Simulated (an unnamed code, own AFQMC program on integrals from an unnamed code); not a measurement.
**CHClGe (singlet): quantum Monte Carlo beside coupled cluster, cc-pVDZ**

How near does AFQMC come to the top of the ladder for CHClGe (singlet)?

Computed with the unnamed code, Gaussian basis, and an in-house AFQMC program on its integrals; all values are calculated. Level: cc-pVDZ, frozen cores.

To be run: PBE (unrestricted); r2SCAN (unrestricted); PBE0 (unrestricted); B3LYP (unrestricted); wB97M-V (unrestricted); B2PLYP (unrestricted); CCSD(T) on RHF; CCSDT(Q) on RHF; CCSD(T) on RHF; CCSD(T) on RHF; PBE (unrestricted); r2SCAN (unrestricted); PBE0 (unrestricted); B3LYP (unrestricted); wB97M-V (unrestricted); B2PLYP (unrestricted); Phaseless AFQMC, CISD trial on RHF; Free-projection AFQMC, CISD trial on RHF; UHF; CCSD(T) on UHF; CCSDT(Q) on UHF; Phaseless AFQMC, single-determinant trial on UHF.

3 further runs of the same task are left out: 3 that didn't finish.

## (1) The geometry

The geometry is a PBE0/def2-TZVP stationary point (not a proven minimum). No spin-orbit coupling is included. The filled d shell of Ge may be among the frozen orbitals whatever the setting's name suggests; the logs give the count.

4 atoms, charge 0, spin multiplicity 1.

Atoms are counted from 1 here; the program's logs count them from 0.

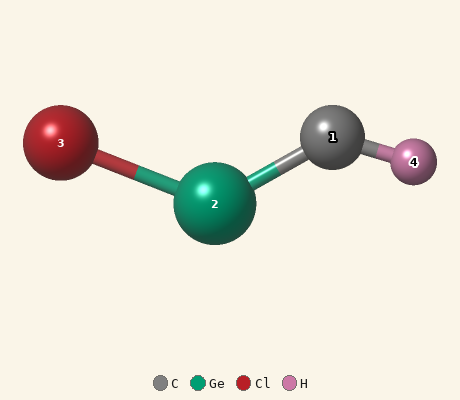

The structure; carbon grey, germanium teal, chlorine red, hydrogen pink; atoms are numbered from 1 in the order of the file.

## (2) PBE (unrestricted)

Contents of in.yaml:

```yaml
crystal:
  periodic: [false, false, false]
  atoms:
    - {symbol: C, position_ang: [0.000000, -0.791461, 1.828783]}
    - {symbol: Ge, position_ang: [0.000000, 0.259438, 0.447116]}
    - {symbol: Cl, position_ang: [0.000000, -0.245771, -1.618173]}
    - {symbol: H, position_ang: [0.000000, -0.621301, 2.902599]}
basis:
  gaussian: {orbitals: cc-pVDZ}
magnetization: {spin_polarized: true, initial_magnetization: 0}
hamiltonian: {xc: {name: PBE}}
output: {orbitals: {seedname: orbitals}}
```

Run with:

```bash
$ dft run in.yaml --threads 1 --pin off --events-out ev --progress --plain --max-ram 1843MiB
```

The program printed:

```text
Functional definition: PBE
  name "PBE"
  cite "Perdew, Burke & Ernzerhof, Phys. Rev. Lett. 77, 3865 (1996) doi:10.1103/PhysRevLett.77.3865"
  parent pbe
  parameter kappa = 0.804
  parameter beta = 0.06672455060314922
  exchange = pbe_x(kappa = kappa, mu = beta*pi^2/3)
  correlation = pbe_c(beta = beta)
700 factors; integrals over basis functions are off by at most 6.9e-4 eV
mean field evaluation 1: about -70057.7480 eV, gradient 5.4e1 eV
mean field evaluation 2: about -69934.9493 eV, gradient 1.1e2 eV
mean field evaluation 4: about -70074.9581 eV, gradient 9.8e0 eV
mean field evaluation 8: about -70075.6164 eV, gradient 2.3e-1 eV
mean field evaluation 16: about -70075.6191 eV, gradient 1.4e-5 eV
mean field evaluation 32: about -70074.6917 eV, gradient 7.9e-1 eV
mean field -70075.61906498 eV, -2575.2315016776 hartree, gradient 2.2e-6 eV, S^2 0.000000; 5 other end points of the search recorded, 0 dependent functions left out
reference -70075.61909158 eV, -2575.2315026551 hartree; 28, 28 occupied and 36, 36 virtual orbitals, 700 factors
Total energy: -70075.61909158 eV, -2575.2315026551 hartree
```

It took 3.4 s on 1 thread of Intel Xeon 6975P-C (Granite Rapids), shared host.

From the report: ⟨S²⟩ of the determinant 0.000 (pure singlet: 0.00).

## (3) r2SCAN (unrestricted)

in.yaml, as its differences from that of step 2:

```diff
@@ -10,3 +10,2 @@
 magnetization: {spin_polarized: true, initial_magnetization: 0}
-hamiltonian: {xc: {name: PBE}}
-output: {orbitals: {seedname: orbitals}}
+hamiltonian: {xc: {name: r2SCAN}}
```

Launched as before.

The program printed, shortened:

```text
Functional definition: r2SCAN
  name "r2SCAN"
  cite "Furness, Kaplan, Ning, Perdew & Sun, J. Phys. Chem. Lett. 11, 8208 (2020) doi:10.1021/acs.jpclett.0c02405"
  cite "Furness, Kaplan, Ning, Perdew & Sun, J. Phys. Chem. Lett. 11, 9248 (2020) doi:10.1021/acs.jpclett.0c03077"
  parent r2scan
[...]
700 factors; integrals over basis functions are off by at most 6.9e-4 eV
[...]
mean field -70088.80495181 eV, -2575.7160740806 hartree, gradient 1.7e-5 eV, S^2 0.359178; 10 other end points of the search recorded, 0 dependent functions left out
reference -70088.80496015 eV, -2575.7160743873 hartree; 28, 28 occupied and 36, 36 virtual orbitals, 700 factors
Total energy: -70088.80496015 eV, -2575.7160743873 hartree
```

Run time: 21 s. Hardware: 1 thread of Intel Xeon 6975P-C (Granite Rapids), shared host.

From the report: ⟨S²⟩ of the determinant 0.359 (pure singlet: 0.00).

## (4) PBE0 (unrestricted)

in.yaml, as its differences from that of step 3:

```diff
@@ -10,2 +10,3 @@
 magnetization: {spin_polarized: true, initial_magnetization: 0}
-hamiltonian: {xc: {name: r2SCAN}}
+hamiltonian: {xc: {name: PBE0}}
+output: {orbitals: {seedname: orbitals}}
```

The command is unchanged.

The program printed, shortened:

```text
Functional definition: PBE0
  name "PBE0"
  cite "Adamo & Barone, J. Chem. Phys. 110, 6158 (1999) doi:10.1063/1.478522"
  cite "Perdew, Burke & Ernzerhof, Phys. Rev. Lett. 77, 3865 (1996) doi:10.1103/PhysRevLett.77.3865"
  parent pbe
[...]
700 factors; integrals over basis functions are off by at most 6.9e-4 eV
[...]
mean field -70077.88451904 eV, -2575.3147555785 hartree, gradient 1.8e-6 eV, S^2 0.273080; 7 other end points of the search recorded, 0 dependent functions left out
reference -70077.88453919 eV, -2575.3147563192 hartree; 28, 28 occupied and 36, 36 virtual orbitals, 700 factors
Total energy: -70077.88453919 eV, -2575.3147563192 hartree
```

Wall time 10 s (1 thread of Intel Xeon 6975P-C (Granite Rapids), shared host).

From the report: ⟨S²⟩ of the determinant 0.273 (pure singlet: 0.00).

## (5) B3LYP (unrestricted)

in.yaml, as its differences from that of step 4:

```diff
@@ -10,3 +10,2 @@
 magnetization: {spin_polarized: true, initial_magnetization: 0}
-hamiltonian: {xc: {name: PBE0}}
-output: {orbitals: {seedname: orbitals}}
+hamiltonian: {xc: {name: B3LYP}}
```

The command is unchanged.

The program printed, shortened:

```text
Functional definition: B3LYP
  name "B3LYP"
  cite "Stephens, Devlin, Chabalowski & Frisch, J. Phys. Chem. 98, 11623 (1994) doi:10.1021/j100096a001"
  cite "Becke, Phys. Rev. A 38, 3098 (1988) doi:10.1103/PhysRevA.38.3098"
  cite "Lee, Yang & Parr, Phys. Rev. B 37, 785 (1988) doi:10.1103/PhysRevB.37.785"
  cite "Vosko, Wilk & Nusair, Can. J. Phys. 58, 1200 (1980) doi:10.1139/p80-159"
[...]
700 factors; integrals over basis functions are off by at most 6.9e-4 eV
[...]
mean field -70092.15124845 eV, -2575.8390482140 hartree, gradient 4.8e-6 eV, S^2 0.078859; 6 other end points of the search recorded, 0 dependent functions left out
reference -70092.15144400 eV, -2575.8390554005 hartree; 28, 28 occupied and 36, 36 virtual orbitals, 700 factors
Total energy: -70092.15144400 eV, -2575.8390554005 hartree
```

Wall time 13 s (1 thread of Intel Xeon 6975P-C (Granite Rapids), shared host).

From the report: ⟨S²⟩ of the determinant 0.079 (pure singlet: 0.00).

## (6) wB97M-V (unrestricted)

in.yaml, as its differences from that of step 5:

```diff
@@ -10,2 +10,3 @@
 magnetization: {spin_polarized: true, initial_magnetization: 0}
-hamiltonian: {xc: {name: B3LYP}}
+hamiltonian: {xc: {name: wB97M-V}}
+output: {orbitals: {seedname: orbitals}}
```

Launched as before.

The program printed, shortened:

```text
Functional definition: wB97M-V
  name "wB97M-V"
  cite "Mardirossian & Head-Gordon, J. Chem. Phys. 144, 214110 (2016) doi:10.1063/1.4952647"
  cite "Becke, J. Chem. Phys. 107, 8554 (1997) doi:10.1063/1.475007"
  cite "Vydrov & Van Voorhis, J. Chem. Phys. 133, 244103 (2010) doi:10.1063/1.3521275"
  # Of w^i u^j: cxij and so on, Table III.
[...]
  gx(w, u) = 1 - cx + cx01*u + cx10*w
  gss(w, u) = css00 + css04*u^4 + css10*w + css20*w^2 + css43*w^4*u^3
  gos(w, u) = cos00 + cos10*w + (cos20 + cos21*u)*w^2 + (cos60 + cos61*u)*w^6
[...]
      + integral(e_c_pw_mod_opposite_spin*gos(b97_w_opposite, b97_u_opposite)) + vv10(b, c)
700 factors; integrals over basis functions are off by at most 6.9e-4 eV
178 factors; integrals over basis functions are off by at most 1.4e-5 eV
[...]
mean field -70086.18491266 eV, -2575.6197894178 hartree, gradient 1.6e-5 eV, S^2 0.121423; 6 other end points of the search recorded, 0 dependent functions left out
reference -70086.18494384 eV, -2575.6197905636 hartree; 28, 28 occupied and 36, 36 virtual orbitals, 700 factors
Total energy: -70086.18494384 eV, -2575.6197905636 hartree
```

It took 28 s on 1 thread of Intel Xeon 6975P-C (Granite Rapids), shared host; peak memory 0.33 GiB.

From the report: ⟨S²⟩ of the determinant 0.121 (pure singlet: 0.00).

## (7) B2PLYP (unrestricted)

in.yaml, as its differences from that of step 6:

```diff
@@ -10,3 +10,3 @@
 magnetization: {spin_polarized: true, initial_magnetization: 0}
-hamiltonian: {xc: {name: wB97M-V}}
-output: {orbitals: {seedname: orbitals}}
+hamiltonian: {xc: {name: B2PLYP}}
+correlation: {electrons: outside_noble_gas}
```

The command is unchanged.

The program printed, shortened:

```text
Functional definition: B2PLYP
  name "B2PLYP"
  cite "Grimme, J. Chem. Phys. 124, 034108 (2006) doi:10.1063/1.2148954"
  cite "Becke, Phys. Rev. A 38, 3098 (1988) doi:10.1103/PhysRevA.38.3098"
  cite "Lee, Yang & Parr, Phys. Rev. B 37, 785 (1988) doi:10.1103/PhysRevB.37.785"
[...]
700 factors; integrals over basis functions are off by at most 6.9e-4 eV
[...]
mean field -70070.86149978 eV, -2575.0566643810 hartree, gradient 2.8e-6 eV, S^2 0.635394; 12 other end points of the search recorded, 0 dependent functions left out
20 core orbitals not correlated: weight in the atoms' cores, before any rotation towards them, 0.997 or more for the frozen orbitals, at most 0.002 for the correlated occupied ones
reference -70070.86162453 eV, -2575.0566689657 hartree; 8, 8 occupied and 36, 36 virtual orbitals, 700 factors
second order -11.21761495 eV of doubles, -0.00000000 eV of singles
Total energy: -70073.89038057 eV, -2575.1679736971 hartree
```

It took 21 s on 1 thread of Intel Xeon 6975P-C (Granite Rapids), shared host.

From the report: ⟨S²⟩ of the determinant 0.635 (pure singlet: 0.00). The determinant is far from a pure spin state, so its energy mixes those of several spin states (harmless only where they are near-degenerate, as at dissociation).

## (8) CCSD(T) on RHF

in.yaml, as its differences from that of step 7:

```diff
@@ -9,4 +9,3 @@
   gaussian: {orbitals: cc-pVDZ}
-magnetization: {spin_polarized: true, initial_magnetization: 0}
-hamiltonian: {xc: {name: B2PLYP}}
-correlation: {electrons: outside_noble_gas}
+magnetization: {spin_polarized: false}
+correlation: {method: ccsd_t, electrons: outside_noble_gas, hamiltonian_folder: ham}
```

Launched as before.

The program printed, shortened:

```text
Functional definition: HF
  name "HF"
  cite "Fock, Z. Phys. 61, 126 (1930) doi:10.1007/BF01340294"
  parent pbe
[...]
700 factors; integrals over basis functions are off by at most 6.9e-4 eV
[...]
mean field -70019.49921197 eV, -2573.1691351186 hartree, gradient 3.5e-6 eV, S^2 0.000000; 2 other end points of the search recorded, 0 dependent functions left out; unrestricted orbitals would lower it
determinant -70019.49921197 eV, -2573.1691351186 hartree, with singles and doubles -70030.00248757 eV, -2573.5551233777 hartree
determinant -70016.83206554 eV, -2573.0711192954 hartree, with singles and doubles -70026.28369218 eV, -2573.4184601677 hartree
20 core orbitals not correlated: weight in the atoms' cores, before any rotation towards them, 0.998 or more for the frozen orbitals, at most 0.001 for the correlated occupied ones
reference -70019.49921197 eV, -2573.1691351186 hartree; 8, 8 occupied and 36, 36 virtual orbitals, 700 factors
second order -9.47585649 eV of doubles, -0.00000000 eV of singles
cycle   1  -10.50347750 eV  change   -2.0e-4 eV  update   3.1e-3
[...]
cycle   9  -10.50510377 eV  change    4.8e-6 eV  update   4.7e-6
perturbative correction -0.54146209 eV, -0.0198983647 hartree
Total energy: -70030.54577783 eV, -2573.5750889263 hartree
```

Run time: 2.7 s. Hardware: 1 thread of Intel Xeon 6975P-C (Granite Rapids), shared host.

From the report: correlation -11.0466 eV; T1 0.050; largest double amplitude 0.17.

This run also writes the integrals to the folder ham.

## (9) CCSDT(Q) on RHF

in.yaml, as its differences from that of step 8:

```diff
@@ -10,2 +10,2 @@
 magnetization: {spin_polarized: false}
-correlation: {method: ccsd_t, electrons: outside_noble_gas, hamiltonian_folder: ham}
+correlation: {method: ccsdt_q, electrons: outside_noble_gas}
```

Same command.

The program printed, shortened:

```text
Functional definition: HF
  name "HF"
  cite "Fock, Z. Phys. 61, 126 (1930) doi:10.1007/BF01340294"
  parent pbe
[...]
1252 factors; integrals over basis functions are off by at most 2.1e-7 eV
[...]
mean field -70019.49947003 eV, -2573.1691446023 hartree, gradient 8.6e-6 eV, S^2 0.000000; 2 other end points of the search recorded, 0 dependent functions left out; unrestricted orbitals would lower it
[...]
determinant -70019.49947003 eV, -2573.1691446023 hartree, with singles and doubles -70030.00276997 eV, -2573.5551337556 hartree
determinant -70016.83233152 eV, -2573.0711290699 hartree, with singles and doubles -70026.28398695 eV, -2573.4184710002 hartree
20 core orbitals not correlated: weight in the atoms' cores, before any rotation towards them, 0.998 or more for the frozen orbitals, at most 0.001 for the correlated occupied ones
reference -70019.49947003 eV, -2573.1691446023 hartree; 8, 8 occupied and 36, 36 virtual orbitals, 1252 factors
second order -9.47589042 eV of doubles, -0.00000000 eV of singles
cycle   1  -9.83204627 eV  change   -3.6e-1 eV  update   1.6e-1
[...]
cycle  22  -11.06223012 eV  change    2.4e-7 eV  update   5.2e-7
perturbative correction -0.07296058 eV, -0.0026812517 hartree
Total energy: -70030.63466072 eV, -2573.5783553125 hartree
```

Run time: 24 s. Hardware: 1 thread of Intel Xeon 6975P-C (Granite Rapids), shared host; peak memory 0.4 GiB.

From the report: correlation -11.1352 eV; T1 0.052; largest double amplitude 0.22.

## (10) CCSD(T) on RHF

in.yaml, as its differences from that of step 9:

```diff
@@ -8,4 +8,4 @@
 basis:
-  gaussian: {orbitals: cc-pVDZ}
+  gaussian: {orbitals: def2-TZVPP}
 magnetization: {spin_polarized: false}
-correlation: {method: ccsdt_q, electrons: outside_noble_gas}
+correlation: {method: ccsd_t, electrons: outside_noble_gas}
```

Launched as before.

The program printed, shortened:

```text
Functional definition: HF
  name "HF"
  cite "Fock, Z. Phys. 61, 126 (1930) doi:10.1007/BF01340294"
  parent pbe
[...]
846 factors; integrals over basis functions are off by at most 1.2e-3 eV
[...]
mean field -70020.98220678 eV, -2573.2236341726 hartree, gradient 3.0e-6 eV, S^2 0.000000; 2 other end points of the search recorded, 0 dependent functions left out; unrestricted orbitals would lower it
determinant -70020.98220678 eV, -2573.2236341726 hartree, with singles and doubles -70034.16938103 eV, -2573.7082538880 hartree
determinant -70018.36181339 eV, -2573.1273364917 hartree, with singles and doubles -70030.64519794 eV, -2573.5787425480 hartree
20 core orbitals not correlated: weight in the atoms' cores, before any rotation towards them, 0.998 or more for the frozen orbitals, at most 0.001 for the correlated occupied ones
reference -70020.98220678 eV, -2573.2236341726 hartree; 8, 8 occupied and 107, 107 virtual orbitals, 846 factors
second order -12.10204101 eV of doubles, -0.00000000 eV of singles
cycle   1  -13.04750691 eV  change   -5.5e-1 eV  update   2.9e-2
[...]
cycle  10  -13.09053309 eV  change   -5.1e-6 eV  update   1.3e-5
perturbative correction -0.82318212 eV, -0.0302513848 hartree
Total energy: -70034.89592198 eV, -2573.7349537753 hartree
```

It took 15 s on 1 thread of Intel Xeon 6975P-C (Granite Rapids), shared host; peak memory 0.57 GiB.

From the report: correlation -13.9137 eV; T1 0.047; largest double amplitude 0.16.

## (11) CCSD(T) on RHF

in.yaml, as its differences from that of step 10:

```diff
@@ -8,3 +8,3 @@
 basis:
-  gaussian: {orbitals: def2-TZVPP}
+  gaussian: {orbitals: "def2-QZVPP.json"}
 magnetization: {spin_polarized: false}
```

Launched as before.

The program printed, shortened:

```text
Functional definition: HF
  name "HF"
  cite "Fock, Z. Phys. 61, 126 (1930) doi:10.1007/BF01340294"
  parent pbe
[...]
1542 factors; integrals over basis functions are off by at most 1.1e-3 eV
[...]
mean field -70022.52307786 eV, -2573.2802601405 hartree, gradient 2.5e-6 eV, S^2 0.000000; 2 other end points of the search recorded, 0 dependent functions left out; unrestricted orbitals would lower it
determinant -70022.52307786 eV, -2573.2802601405 hartree, with singles and doubles -70036.67615456 eV, -2573.8003761161 hartree
determinant -70019.95959179 eV, -2573.1860537652 hartree, with singles and doubles -70033.22471678 eV, -2573.6735381169 hartree
20 core orbitals not correlated: weight in the atoms' cores, before any rotation towards them, 0.998 or more for the frozen orbitals, at most 0.001 for the correlated occupied ones
reference -70022.52307786 eV, -2573.2802601405 hartree; 8, 8 occupied and 218, 218 virtual orbitals, 1542 factors
second order -13.06707337 eV of doubles, -0.00000000 eV of singles
cycle   1  -13.85485840 eV  change    -1.0e0 eV  update   3.2e-2
[...]
cycle  10  -13.91628327 eV  change   -4.0e-6 eV  update   1.5e-5
perturbative correction -0.90909983 eV, -0.0334088025 hartree
Total energy: -70037.34846096 eV, -2573.8250829204 hartree
```

It took 3.2 min on 1 thread of Intel Xeon 6975P-C (Granite Rapids), shared host; peak memory 1.6 GiB.

From the report: correlation -14.8254 eV; T1 0.047; largest double amplitude 0.15.

## (12) PBE (unrestricted)

in.yaml, as its differences from that of step 11:

```diff
@@ -8,4 +8,5 @@
 basis:
-  gaussian: {orbitals: "def2-QZVPP.json"}
-magnetization: {spin_polarized: false}
-correlation: {method: ccsd_t, electrons: outside_noble_gas}
+  gaussian: {orbitals: def2-TZVP}
+magnetization: {spin_polarized: true, initial_magnetization: 0}
+hamiltonian: {xc: {name: PBE}}
+output: {orbitals: {seedname: orbitals}}
```

The command is unchanged.

The program printed:

```text
Functional definition: PBE
  name "PBE"
  cite "Perdew, Burke & Ernzerhof, Phys. Rev. Lett. 77, 3865 (1996) doi:10.1103/PhysRevLett.77.3865"
  parent pbe
  parameter kappa = 0.804
  parameter beta = 0.06672455060314922
  exchange = pbe_x(kappa = kappa, mu = beta*pi^2/3)
  correlation = pbe_c(beta = beta)
838 factors; their error is unknown
mean field evaluation 1: about -70054.6299 eV, gradient 6.5e1 eV
mean field evaluation 2: about -69902.4697 eV, gradient 1.3e2 eV
mean field evaluation 4: about -70075.5875 eV, gradient 1.7e1 eV
mean field evaluation 8: about -70077.1963 eV, gradient 3.3e-1 eV
mean field evaluation 16: about -70077.1812 eV, gradient 1.3e-4 eV
mean field evaluation 32: about -70076.1782 eV, gradient 1.4e-5 eV
mean field -70077.18120374 eV, -2575.2889092179 hartree, gradient 4.7e-6 eV, S^2 0.000000; 5 other end points of the search recorded, 0 dependent functions left out
reference -70077.18123377 eV, -2575.2889103217 hartree; 28, 28 occupied and 94, 94 virtual orbitals, 838 factors
Total energy: -70077.18123377 eV, -2575.2889103217 hartree
```

Wall time 11 s (1 thread of Intel Xeon 6975P-C (Granite Rapids), shared host).

From the report: ⟨S²⟩ of the determinant 0.000 (pure singlet: 0.00).

## (13) r2SCAN (unrestricted)

in.yaml, as its differences from that of step 12:

```diff
@@ -10,3 +10,2 @@
 magnetization: {spin_polarized: true, initial_magnetization: 0}
-hamiltonian: {xc: {name: PBE}}
-output: {orbitals: {seedname: orbitals}}
+hamiltonian: {xc: {name: r2SCAN}}
```

Launched as before.

The program printed, shortened:

```text
Functional definition: r2SCAN
  name "r2SCAN"
  cite "Furness, Kaplan, Ning, Perdew & Sun, J. Phys. Chem. Lett. 11, 8208 (2020) doi:10.1021/acs.jpclett.0c02405"
  cite "Furness, Kaplan, Ning, Perdew & Sun, J. Phys. Chem. Lett. 11, 9248 (2020) doi:10.1021/acs.jpclett.0c03077"
  parent r2scan
[...]
838 factors; their error is unknown
[...]
mean field -70090.35660220 eV, -2575.7730961807 hartree, gradient 1.5e-5 eV, S^2 0.393368; 10 other end points of the search recorded, 0 dependent functions left out
reference -70090.35661185 eV, -2575.7730965355 hartree; 28, 28 occupied and 94, 94 virtual orbitals, 838 factors
Total energy: -70090.35661185 eV, -2575.7730965355 hartree
```

Wall time 40 s (1 thread of Intel Xeon 6975P-C (Granite Rapids), shared host); peak memory 0.3 GiB.

From the report: ⟨S²⟩ of the determinant 0.393 (pure singlet: 0.00).

## (14) PBE0 (unrestricted)

in.yaml, as its differences from that of step 13:

```diff
@@ -10,2 +10,3 @@
 magnetization: {spin_polarized: true, initial_magnetization: 0}
-hamiltonian: {xc: {name: r2SCAN}}
+hamiltonian: {xc: {name: PBE0}}
+output: {orbitals: {seedname: orbitals}}
```

Launched as before.

The program printed, shortened:

```text
Functional definition: PBE0
  name "PBE0"
  cite "Adamo & Barone, J. Chem. Phys. 110, 6158 (1999) doi:10.1063/1.478522"
  cite "Perdew, Burke & Ernzerhof, Phys. Rev. Lett. 77, 3865 (1996) doi:10.1103/PhysRevLett.77.3865"
  parent pbe
[...]
893 factors; their error is unknown
[...]
mean field -70079.34773221 eV, -2575.3685276706 hartree, gradient 2.5e-6 eV, S^2 0.289966; 7 other end points of the search recorded, 0 dependent functions left out
reference -70079.34775478 eV, -2575.3685285001 hartree; 28, 28 occupied and 94, 94 virtual orbitals, 893 factors
Total energy: -70079.34775478 eV, -2575.3685285001 hartree
```

Wall time 28 s (1 thread of Intel Xeon 6975P-C (Granite Rapids), shared host); peak memory 0.43 GiB.

From the report: ⟨S²⟩ of the determinant 0.290 (pure singlet: 0.00).

## (15) B3LYP (unrestricted)

in.yaml, as its differences from that of step 14:

```diff
@@ -10,3 +10,2 @@
 magnetization: {spin_polarized: true, initial_magnetization: 0}
-hamiltonian: {xc: {name: PBE0}}
-output: {orbitals: {seedname: orbitals}}
+hamiltonian: {xc: {name: B3LYP}}
```

Launched as before.

The program printed, shortened:

```text
Functional definition: B3LYP
  name "B3LYP"
  cite "Stephens, Devlin, Chabalowski & Frisch, J. Phys. Chem. 98, 11623 (1994) doi:10.1021/j100096a001"
  cite "Becke, Phys. Rev. A 38, 3098 (1988) doi:10.1103/PhysRevA.38.3098"
  cite "Lee, Yang & Parr, Phys. Rev. B 37, 785 (1988) doi:10.1103/PhysRevB.37.785"
  cite "Vosko, Wilk & Nusair, Can. J. Phys. 58, 1200 (1980) doi:10.1139/p80-159"
[...]
876 factors; their error is unknown
[...]
mean field -70093.70751359 eV, -2575.8962399030 hartree, gradient 8.0e-6 eV, S^2 0.086106; 5 other end points of the search recorded, 0 dependent functions left out
reference -70093.70772776 eV, -2575.8962477737 hartree; 28, 28 occupied and 94, 94 virtual orbitals, 876 factors
Total energy: -70093.70772776 eV, -2575.8962477737 hartree
```

Run time: 22 s. Hardware: 1 thread of Intel Xeon 6975P-C (Granite Rapids), shared host; peak memory 0.42 GiB.

From the report: ⟨S²⟩ of the determinant 0.086 (pure singlet: 0.00).

[end of part 1 of 2]
